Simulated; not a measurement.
# SiC+ (doublet): correlated methods under varied settings at distance Si1–C2 = 1.433 Å

Aim: run SiC+ (doublet) at one geometry under a spread of methods and options, and see what each costs and gives.

The runs use an electronic-structure code, Gaussian basis; the settings change from run to run.

22 further runs of the same task are left out: 2 for a known fault of the program, 15 that didn't finish, 5 set aside as unsound or not needed.

## Step 1: The system

The geometry derives from a PBE0/def2-TZVP stationary point (not a proven minimum). One bond is set to the value named and the two fragments are kept rigid.

2 atoms, charge 1, spin multiplicity 2.

Atoms are counted from 1 here; the program's logs count them from 0.

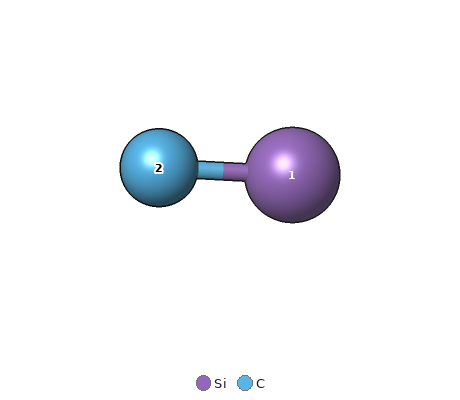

The structure; silicon purple, carbon blue; atoms are numbered from 1 in the order of the file.

## Step 2: CCSD(T) on ROHF/def2-mTZVP

File in.yaml:

```yaml
crystal:
  periodic: [false, false, false]
  atoms:
    - {symbol: Si, position_ang: [0.000000, 0.000000, 0.000000]}
    - {symbol: C, position_ang: [0.000000, 0.000000, 1.433000]}
basis:
  gaussian: {orbitals: def2-mTZVP}
total_charge: 1
magnetization: {spin_polarized: false, initial_magnetization: 1}
correlation: {method: ccsd_t, electrons: outside_noble_gas}
scf: {lower_state_search: full}
```

Started as:

```bash
$ dft run in.yaml --threads 1 --pin off --events-out ev --progress --plain --max-ram 2393MiB
```

Log:

```text
Functional definition: HF
  name "HF"
  cite "Fock, Z. Phys. 61, 126 (1930) doi:10.1007/BF01340294"
  parent pbe
  exchange = exact_x
  correlation = 0
356 factors; integrals over basis functions are off by at most 1.0e-3 eV
mean field evaluation 1: about -8869.0554 eV, gradient 4.1e1 eV
mean field evaluation 2: about -8869.0618 eV, gradient 4.1e1 eV
mean field evaluation 4: about -8874.6721 eV, gradient 3.7e0 eV
mean field evaluation 8: about -8875.0618 eV, gradient 2.2e-1 eV
mean field evaluation 16: about -8874.6671 eV, gradient 3.7e0 eV
mean field evaluation 32: about -8871.4044 eV, gradient 2.0e1 eV
mean field evaluation 64: about -8873.3381 eV, gradient 1.3e0 eV
mean field evaluation 96: about -8874.6176 eV, gradient 9.9e-2 eV
mean field evaluation 128: about -8836.0308 eV, gradient 9.1e1 eV
mean field evaluation 160: about -8874.6164 eV, gradient 2.5e-3 eV
mean field evaluation 192: about -8873.2417 eV, gradient 1.6e-6 eV
mean field evaluation 224: about -8873.2635 eV, gradient 2.7e-1 eV
mean field evaluation 256: about -8874.6233 eV, gradient 1.4e-1 eV
mean field evaluation 288: about -8868.8047 eV, gradient 1.9e1 eV
mean field evaluation 320: about -8874.6164 eV, gradient 4.0e-3 eV
mean field evaluation 352: about -8868.5941 eV, gradient 2.6e1 eV
mean field evaluation 384: about -8875.0616 eV, gradient 4.4e-3 eV
mean field evaluation 416: about -8857.1898 eV, gradient 4.8e1 eV
mean field evaluation 448: about -8867.3743 eV, gradient 8.6e-4 eV
mean field evaluation 480: about -8875.0608 eV, gradient 1.9e-1 eV
mean field evaluation 512: about -8871.7450 eV, gradient 1.1e1 eV
mean field evaluation 544: about -8873.2396 eV, gradient 1.5e0 eV
mean field evaluation 576: about -8867.3796 eV, gradient 1.1e0 eV
mean field evaluation 608: about -8875.0616 eV, gradient 4.3e-4 eV
mean field evaluation 640: about -8869.8227 eV, gradient 1.4e1 eV
mean field evaluation 672: about -8874.6164 eV, gradient 4.3e-2 eV
mean field evaluation 704: about -8873.1347 eV, gradient 4.9e0 eV
mean field evaluation 736: about -8873.2401 eV, gradient 4.9e-2 eV
mean field -8875.06156601 eV, -326.1524968182 hartree, gradient 6.9e-6 eV, S^2 0.750000; 19 other end points of the search recorded, 0 dependent functions left out
mean field evaluation 768: about -8876.6007 eV, gradient 3.6e-6 eV
mean field evaluation 800: about -8874.8347 eV, gradient 2.6e0 eV
mean field evaluation 832: about -8876.3962 eV, gradient 1.3e-3 eV
mean field evaluation 864: about -8876.6023 eV, gradient 1.2e-3 eV
mean field evaluation 896: about -8875.9641 eV, gradient 3.3e0 eV
mean field evaluation 928: about -8874.8261 eV, gradient 6.9e-2 eV
mean field evaluation 960: about -8875.9554 eV, gradient 1.6e-1 eV
mean field evaluation 992: about -8874.7662 eV, gradient 5.6e-1 eV
mean field evaluation 1024: about -8859.4734 eV, gradient 6.4e1 eV
mean field evaluation 1056: about -8876.1613 eV, gradient 3.2e-1 eV
determinant -8875.06156601 eV, -326.1524968182 hartree, with singles and doubles -8880.74208133 eV, -326.3612519056 hartree
determinant -8874.61642964 eV, -326.1361383581 hartree, with singles and doubles -8879.26144956 eV, -326.3068396918 hartree
determinant -8873.26470964 eV, -326.0864635645 hartree, with singles and doubles -8878.42977997 eV, -326.2762763982 hartree
determinant -8873.24168859 eV, -326.0856175563 hartree, with singles and doubles -8877.74351664 eV, -326.2510566858 hartree
unrestricted determinant -8876.60071716 eV, -326.2090595794 hartree, S^2 1.9441
6 core orbitals not correlated: weight in the atoms' cores, before any rotation towards them, 1.000 or more for the frozen orbitals, at most 0.000 for the correlated occupied ones
reference -8875.06156601 eV, -326.1524968182 hartree; 4, 3 occupied and 31, 32 virtual orbitals, 356 factors
second order -4.53392947 eV of doubles, -0.05322780 eV of singles
cycle   1  -5.65344805 eV  change   -7.4e-2 eV  update   2.3e-2
cycle   2  -5.66626701 eV  change   -1.3e-2 eV  update   6.7e-3
cycle   3  -5.66663641 eV  change   -3.7e-4 eV  update   3.6e-3
cycle   4  -5.67216315 eV  change   -5.5e-3 eV  update   2.4e-3
cycle   5  -5.67494343 eV  change   -2.8e-3 eV  update   1.9e-3
cycle   6  -5.67827292 eV  change   -3.3e-3 eV  update   1.3e-3
cycle   7  -5.67898104 eV  change   -7.1e-4 eV  update   8.1e-4
cycle   8  -5.67845711 eV  change    5.2e-4 eV  update   5.4e-4
cycle   9  -5.67805652 eV  change    4.0e-4 eV  update   2.1e-4
cycle  10  -5.67786583 eV  change    1.9e-4 eV  update   7.0e-5
cycle  11  -5.67782942 eV  change    3.6e-5 eV  update   3.1e-5
cycle  12  -5.67780887 eV  change    2.1e-5 eV  update   1.6e-5
cycle  13  -5.67780972 eV  change   -8.5e-7 eV  update   9.6e-6
cycle  14  -5.67781041 eV  change   -6.9e-7 eV  update   4.4e-6
perturbative correction -0.43586020 eV, -0.0160175669 hartree
Total energy: -8881.17523662 eV, -326.3771700691 hartree
```

Wall time 5.5 s (1 thread of AMD EPYC 7R43, shared host).

From the report: correlation -6.1137 eV; T1 0.091; largest double amplitude 0.23.

## Step 3: BCCD(T)/cc-pVDZ

File in.yaml:

```yaml
crystal:
  periodic: [false, false, false]
  atoms:
    - {symbol: Si, position_ang: [0.000000, 0.000000, 0.000000]}
    - {symbol: C, position_ang: [0.000000, 0.000000, 1.433000]}
basis:
  gaussian: {orbitals: cc-pVDZ}
total_charge: 1
magnetization: {spin_polarized: false, initial_magnetization: 1}
hamiltonian: {xc: {name: PBE0}, pseudopotentials: {relativity: scalar}}
correlation: {method: bccd_t, electrons: outside_noble_gas}
```

Same command.

Log:

```text
Functional definition: PBE0
  name "PBE0"
  cite "Adamo & Barone, J. Chem. Phys. 110, 6158 (1999) doi:10.1063/1.478522"
  cite "Perdew, Burke & Ernzerhof, Phys. Rev. Lett. 77, 3865 (1996) doi:10.1103/PhysRevLett.77.3865"
  parent pbe
  parameter a = 0.25
  parameter kappa = 0.804
  parameter beta = 0.06672455060314922
  exchange = (1 - a)*pbe_x(kappa = kappa, mu = beta*pi^2/3) + a*exact_x
  correlation = pbe_c(beta = beta)
318 factors; integrals over basis functions are off by at most 1.2e-3 eV
mean field evaluation 1: about -8884.3872 eV, gradient 7.5e1 eV
mean field evaluation 2: about -8884.5184 eV, gradient 7.4e1 eV
mean field evaluation 4: about -8904.5199 eV, gradient 1.6e1 eV
mean field evaluation 8: about -8905.9519 eV, gradient 5.1e-2 eV
mean field evaluation 16: about -8905.9822 eV, gradient 4.1e-5 eV
mean field evaluation 32: about -8894.1078 eV, gradient 1.3e1 eV
mean field evaluation 64: about -8891.3244 eV, gradient 1.3e1 eV
mean field -8905.98217123 eV, -327.2888081013 hartree, gradient 2.0e-6 eV, S^2 0.750000; 5 other end points of the search recorded, 0 dependent functions left out
mean field evaluation 96: about -8891.4090 eV, gradient 1.1e-4 eV
unrestricted determinant -8891.40904305 eV, -326.7532555187 hartree, S^2 1.9164
6 core orbitals not correlated: weight in the atoms' cores, before any rotation towards them, 1.000 or more for the frozen orbitals, at most 0.000 for the correlated occupied ones
reference -8889.53123621 eV, -326.6842473902 hartree; 4, 3 occupied and 22, 23 virtual orbitals, 318 factors
second order -5.31347741 eV of doubles, -0.22894855 eV of singles
cycle   1  -5.26905609 eV  change    2.3e-1 eV  update   1.4e-1
cycle   2  -5.60117363 eV  change   -3.3e-1 eV  update   7.7e-2
cycle   3  -5.75548933 eV  change   -1.5e-1 eV  update   4.2e-2
cycle   4  -5.82314758 eV  change   -6.8e-2 eV  update   2.4e-2
cycle   5  -5.83135813 eV  change   -8.2e-3 eV  update   1.5e-2
cycle   6  -5.83406840 eV  change   -2.7e-3 eV  update   1.0e-2
cycle   7  -5.83369498 eV  change    3.7e-4 eV  update   8.2e-3
cycle   8  -5.85808889 eV  change   -2.4e-2 eV  update   7.1e-3
cycle   9  -5.84193323 eV  change    1.6e-2 eV  update   4.8e-3
cycle  10  -5.86466321 eV  change   -2.3e-2 eV  update   3.5e-3
cycle  11  -5.83473842 eV  change    3.0e-2 eV  update   2.9e-3
cycle  12  -5.84713789 eV  change   -1.2e-2 eV  update   2.4e-3
cycle  13  -5.85241853 eV  change   -5.3e-3 eV  update   9.3e-4
cycle  14  -5.84936997 eV  change    3.0e-3 eV  update   5.2e-4
cycle  15  -5.85052607 eV  change   -1.2e-3 eV  update   1.5e-4
cycle  16  -5.84881623 eV  change    1.7e-3 eV  update   1.8e-4
cycle  17  -5.84911075 eV  change   -2.9e-4 eV  update   6.3e-5
cycle  18  -5.84926683 eV  change   -1.6e-4 eV  update   2.6e-5
cycle  19  -5.84923321 eV  change    3.4e-5 eV  update   9.3e-6
cycle  20  -5.84924153 eV  change   -8.3e-6 eV  update   4.2e-6
cycle  21  -5.84924821 eV  change   -6.7e-6 eV  update   2.4e-6
cycle  22  -5.84924773 eV  change    4.8e-7 eV  update   9.9e-7
perturbative correction -0.38444357 eV, -0.0141280408 hartree
WARN: the results are in doubt because among natural orbitals full CI differs from the method by -0.091 eV
Total energy: -8895.76492752 eV, -326.9133313204 hartree
Relativity: scalar
In doubt: among natural orbitals full CI differs from the method by -0.091 eV
```

Run time: 2.8 s. Hardware: 1 thread of AMD EPYC 7R43, shared host.

From the report: correlation -6.2337 eV; largest double amplitude 0.22. Mind the lines of doubt at the end of the log.

## Step 4: NEVPT4(SD)(1,3)/cc-pVDZ

File in.yaml:

```yaml
crystal:
  periodic: [false, false, false]
  atoms:
    - {symbol: Si, position_ang: [0.000000, 0.000000, 0.000000]}
    - {symbol: C, position_ang: [0.000000, 0.000000, 1.433000]}
basis:
  gaussian: {orbitals: cc-pVDZ}
total_charge: 1
magnetization: {spin_polarized: false, initial_magnetization: 1}
correlation: {method: fic_nevpt4_sd, electrons: outside_noble_gas, active_space: {window: {electrons: 1, orbitals: 3}, states: [{multiplicity: 2, weights: [1, 0.5, 0.5]}], root: 2}}
```

Launched as before.

Log:

```text
Functional definition: HF
  name "HF"
  cite "Fock, Z. Phys. 61, 126 (1930) doi:10.1007/BF01340294"
  parent pbe
  exchange = exact_x
  correlation = 0
583 factors; integrals over basis functions are off by at most 1.5e-7 eV
mean field evaluation 1: about -8869.4730 eV, gradient 3.6e1 eV
mean field evaluation 2: about -8869.4792 eV, gradient 3.6e1 eV
mean field evaluation 4: about -8874.3958 eV, gradient 3.1e0 eV
mean field evaluation 8: about -8874.7191 eV, gradient 1.4e-1 eV
mean field evaluation 16: about -8871.5084 eV, gradient 1.9e1 eV
mean field evaluation 32: about -8874.6021 eV, gradient 4.0e0 eV
mean field evaluation 64: about -8874.6227 eV, gradient 8.1e-1 eV
mean field evaluation 96: about -8872.9188 eV, gradient 4.9e-1 eV
mean field -8874.71922448 eV, -326.1399159989 hartree, gradient 1.9e-6 eV, S^2 0.750000; 13 other end points of the search recorded, 0 dependent functions left out
reference -8874.71922448 eV, -326.1399159989 hartree; 10, 9 occupied and 22, 23 virtual orbitals, 583 factors
state -8874.62741797 eV, -326.1365421721 hartree
state -8873.87585141 eV, -326.1089226101 hartree
state -8867.00231536 eV, -325.8563248196 hartree
state -8874.62741797 eV, -326.1365421721 hartree; corrected -8880.19155787 eV, -326.3410205415 hartree
state -8873.87585141 eV, -326.1089226101 hartree; corrected -8878.70876524 eV, -326.2865289177 hartree
state -8867.00231536 eV, -325.8563248196 hartree; corrected -8873.47571355 eV, -326.0942178150 hartree
Total energy: -8873.47571355 eV, -326.0942178150 hartree
```

Wall time 1.8 s (1 thread of AMD EPYC 7R43, shared host).

From the report: 1 determinant; active occupations (of the averaged states) 0.50, 0.25, 0.25.

## Step 5: CASSCF(3,4)/cc-pVDZ

File in.yaml:

```yaml
crystal:
  periodic: [false, false, false]
  atoms:
    - {symbol: Si, position_ang: [0.000000, 0.000000, 0.000000]}
    - {symbol: C, position_ang: [0.000000, 0.000000, 1.433000]}
basis:
  gaussian: {orbitals: cc-pVDZ}
total_charge: 1
magnetization: {spin_polarized: false, initial_magnetization: 1}
correlation: {active_space: {window: {electrons: 3, orbitals: 4}}}
```

Same command.

Log:

```text
Functional definition: HF
  name "HF"
  cite "Fock, Z. Phys. 61, 126 (1930) doi:10.1007/BF01340294"
  parent pbe
  exchange = exact_x
  correlation = 0
318 factors; integrals over basis functions are off by at most 1.2e-3 eV
mean field evaluation 1: about -8869.4736 eV, gradient 3.6e1 eV
mean field evaluation 2: about -8869.4792 eV, gradient 3.6e1 eV
mean field evaluation 4: about -8874.3958 eV, gradient 3.1e0 eV
mean field evaluation 8: about -8874.7190 eV, gradient 1.4e-1 eV
mean field evaluation 16: about -8871.5083 eV, gradient 1.9e1 eV
mean field evaluation 32: about -8874.6020 eV, gradient 4.0e0 eV
mean field evaluation 64: about -8874.6227 eV, gradient 8.1e-1 eV
mean field evaluation 96: about -8872.9187 eV, gradient 4.9e-1 eV
mean field -8874.71913941 eV, -326.1399128725 hartree, gradient 1.9e-6 eV, S^2 0.750000; 13 other end points of the search recorded, 0 dependent functions left out
reference -8874.71913941 eV, -326.1399128725 hartree; 10, 9 occupied and 22, 23 virtual orbitals, 318 factors
state -8876.43960783 eV, -326.2031389207 hartree
Total energy: -8876.43960783 eV, -326.2031389207 hartree
```

Wall time 1.6 s (1 thread of AMD EPYC 7R43, shared host).

From the report: 24 determinants; active occupations 1.73, 0.99, 0.26, 0.02.

## Step 6: NEVPT4(SD)(3,2)/STO-3G

File in.yaml:

```yaml
crystal:
  periodic: [false, false, false]
  atoms:
    - {symbol: Si, position_ang: [0.000000, 0.000000, 0.000000]}
    - {symbol: C, position_ang: [0.000000, 0.000000, 1.433000]}
basis:
  gaussian: {orbitals: STO-3G}
total_charge: 1
magnetization: {spin_polarized: false, initial_magnetization: 1}
correlation: {method: fic_nevpt4_sd, electrons: outside_noble_gas, active_space: {window: {electrons: 3, orbitals: 2}}}
```

Same command.

Log:

```text
Functional definition: HF
  name "HF"
  cite "Fock, Z. Phys. 61, 126 (1930) doi:10.1007/BF01340294"
  parent pbe
  exchange = exact_x
  correlation = 0
158 factors; integrals over basis functions are off by at most 3.5e-5 eV
mean field evaluation 1: about -8769.6057 eV, gradient 2.7e1 eV
mean field evaluation 2: about -8769.6138 eV, gradient 2.7e1 eV
mean field evaluation 4: about -8773.1321 eV, gradient 3.5e0 eV
mean field evaluation 8: about -8773.4391 eV, gradient 4.6e-2 eV
mean field evaluation 16: about -8769.1571 eV, gradient 5.5e0 eV
mean field evaluation 32: about -8773.4408 eV, gradient 3.2e-4 eV
mean field evaluation 64: about -8773.1491 eV, gradient 2.5e0 eV
mean field evaluation 96: about -8770.7026 eV, gradient 7.0e-2 eV
mean field -8773.43905301 eV, -322.4179383477 hartree, gradient 2.2e-6 eV, S^2 0.750000; 10 other end points of the search recorded, 0 dependent functions left out
reference -8773.43905301 eV, -322.4179383477 hartree; 10, 9 occupied and 4, 5 virtual orbitals, 158 factors
state -8773.43905301 eV, -322.4179383477 hartree
state -8773.43905301 eV, -322.4179383477 hartree; corrected -8776.81276885 eV, -322.5419201179 hartree
WARN: 1 active orbitals are nearly empty or full. The corrections depend on them more than the energy does, and are more stable in an active space without them
Total energy: -8776.81276885 eV, -322.5419201179 hartree
```

Run time: 0.54 s. Hardware: 1 thread of AMD EPYC 7R43, shared host.

From the report: 1 determinant; active occupations 2.00, 1.00. The report marks this result as in doubt.

## Step 7: CCSDT(Q)/B on ROHF/6-31G

File in.yaml:

```yaml
crystal:
  periodic: [false, false, false]
  atoms:
    - {symbol: Si, position_ang: [0.000000, 0.000000, 0.000000]}
    - {symbol: C, position_ang: [0.000000, 0.000000, 1.433000]}
basis:
  gaussian: {orbitals: 6-31G}
total_charge: 1
magnetization: {spin_polarized: false, initial_magnetization: 1}
correlation: {method: ccsdt_q_b, electrons: outside_noble_gas}
accuracy: high
scf: {lower_state_search: off}
output: {forces: true}
```

Launched as before.

Log:

```text
Functional definition: HF
  name "HF"
  cite "Fock, Z. Phys. 61, 126 (1930) doi:10.1007/BF01340294"
  parent pbe
  exchange = exact_x
  correlation = 0
these checks for a lower state are left out or cut short: starts, cluster_reference, orbital_swaps, neighbouring_geometries, increment
466 factors; integrals over basis functions are off by at most 2.6e-9 eV
mean field evaluation 1: about -8867.5152 eV, gradient 3.5e1 eV
mean field evaluation 2: about -8867.5240 eV, gradient 3.5e1 eV
mean field evaluation 4: about -8872.3433 eV, gradient 3.0e0 eV
mean field evaluation 8: about -8872.6654 eV, gradient 2.7e-1 eV
mean field -8872.66668505 eV, -326.0644865663 hartree, gradient 4.3e-8 eV, S^2 0.750000; 0 other end points of the search recorded, 0 dependent functions left out
6 core orbitals not correlated: weight in the atoms' cores, before any rotation towards them, 1.000 or more for the frozen orbitals, at most 0.000 for the correlated occupied ones
reference -8872.66668505 eV, -326.0644865663 hartree; 4, 3 occupied and 12, 13 virtual orbitals, 466 factors
second order -3.19348250 eV of doubles, -0.01931274 eV of singles
cycle   1  -3.49264034 eV  change   -2.8e-1 eV  update   1.7e-1
cycle   2  -4.01711828 eV  change   -5.2e-1 eV  update   9.8e-2
cycle   3  -4.62364309 eV  change   -6.1e-1 eV  update   8.1e-2
cycle   4  -4.64338417 eV  change   -2.0e-2 eV  update   3.4e-2
cycle   5  -4.71351877 eV  change   -7.0e-2 eV  update   2.1e-2
cycle   6  -4.77516602 eV  change   -6.2e-2 eV  update   8.7e-3
cycle   7  -4.75124497 eV  change    2.4e-2 eV  update   5.4e-3
cycle   8  -4.76320800 eV  change   -1.2e-2 eV  update   3.6e-3
cycle   9  -4.77374547 eV  change   -1.1e-2 eV  update   2.2e-3
cycle  10  -4.76853680 eV  change    5.2e-3 eV  update   1.7e-3
cycle  11  -4.76945790 eV  change   -9.2e-4 eV  update   1.5e-3
cycle  12  -4.76989182 eV  change   -4.3e-4 eV  update   1.2e-3
cycle  13  -4.77117228 eV  change   -1.3e-3 eV  update   9.0e-4
cycle  14  -4.77245395 eV  change   -1.3e-3 eV  update   5.0e-4
cycle  15  -4.77223131 eV  change    2.2e-4 eV  update   2.4e-4
cycle  16  -4.77251048 eV  change   -2.8e-4 eV  update   1.5e-4
cycle  17  -4.77235795 eV  change    1.5e-4 eV  update   9.6e-5
cycle  18  -4.77234189 eV  change    1.6e-5 eV  update   4.9e-5
cycle  19  -4.77231251 eV  change    2.9e-5 eV  update   2.3e-5
cycle  20  -4.77229906 eV  change    1.3e-5 eV  update   1.3e-5
cycle  21  -4.77230262 eV  change   -3.6e-6 eV  update   6.1e-6
cycle  22  -4.77230508 eV  change   -2.5e-6 eV  update   3.7e-6
cycle  23  -4.77230677 eV  change   -1.7e-6 eV  update   2.3e-6
cycle  24  -4.77230765 eV  change   -8.8e-7 eV  update   1.5e-6
cycle  25  -4.77230696 eV  change    6.9e-7 eV  update   1.1e-6
cycle  26  -4.77230664 eV  change    3.2e-7 eV  update   8.3e-7
cycle  27  -4.77230619 eV  change    4.6e-7 eV  update   5.5e-7
cycle  28  -4.77230672 eV  change   -5.4e-7 eV  update   3.7e-7
cycle  29  -4.77230652 eV  change    2.0e-7 eV  update   2.5e-7
cycle  30  -4.77230652 eV  change    1.9e-9 eV  update   1.7e-7
cycle  31  -4.77230612 eV  change    4.0e-7 eV  update   1.4e-7
cycle  32  -4.77230610 eV  change    2.2e-8 eV  update   8.7e-8
cycle  33  -4.77230555 eV  change    5.5e-7 eV  update   1.6e-7
cycle  34  -4.77230550 eV  change    5.1e-8 eV  update   9.0e-8
cycle  35  -4.77230527 eV  change    2.3e-7 eV  update   6.7e-8
cycle  36  -4.77230514 eV  change    1.3e-7 eV  update   4.1e-8
cycle  37  -4.77230500 eV  change    1.4e-7 eV  update   3.0e-8
cycle  38  -4.77230498 eV  change    1.2e-8 eV  update   1.6e-8
cycle  39  -4.77230500 eV  change   -1.3e-8 eV  update   1.1e-8
cycle  40  -4.77230500 eV  change   -6.9e-9 eV  update   6.8e-9
cycle  41  -4.77230500 eV  change    5.0e-9 eV  update   4.3e-9
cycle  42  -4.77230499 eV  change    6.0e-9 eV  update   2.5e-9
cycle  43  -4.77230499 eV  change    1.9e-9 eV  update  9.0e-10
cycle  44  -4.77230499 eV  change  -3.6e-10 eV  update  5.2e-10
cycle  45  -4.77230499 eV  change    1.1e-9 eV  update  3.2e-10
cycle  46  -4.77230499 eV  change   2.5e-10 eV  update  1.9e-10
perturbative correction -0.03805940 eV, -0.0013986573 hartree
the calculation of the forces begins
mean field evaluation 16: about -8872.6586 eV, gradient 5.3e-2 eV
Total energy: -8877.47704945 eV, -326.2412641972 hartree
Atom 0 at     0.000000     0.000000     0.000000 Å, force    -0.000000    -0.000000   -20.456878 eV/Å
Atom 1 at     0.000000     0.000000     1.433000 Å, force     0.000000     0.000000    20.456878 eV/Å
Dipole moment:    -0.000000    -0.000000    -0.355081 e Å
Checks for a lower state left out: starts, cluster_reference, orbital_swaps, neighbouring_geometries, increment
```

Run time: 11 s. Hardware: 1 thread of AMD EPYC 7R43, shared host.

From the report: correlation -4.8104 eV; T1 0.105; largest double amplitude 0.35.

[end of part 1 of 2]
